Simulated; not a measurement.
# CsCdCl₃ seen along its three axes

CsCdCl₃ in the hexagonal space group P6₃/mmc, a = 7.566 Å and c = 18.814 Å. Cell and atoms were relaxed with PBE.

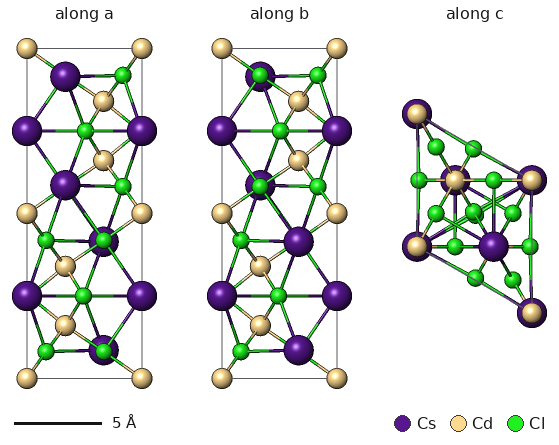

Down c the outline of the cell is a rhombus with angles of 60° and 120°, 7.57 Å on a side. The other two views show the cell's height c = 18.81 Å.

Atoms that lie behind one another merge in such a view: the 46 balls drawn show at 30 places down a, 29 places down b and 18 places down c.

The run (cell relaxation, PBE, CsCdCl3, 30 atoms, k-mesh 4×4×2, cutoff 420 eV) took 50 s on 4 threads of AMD EPYC 9R45 (Zen 5), shared host.
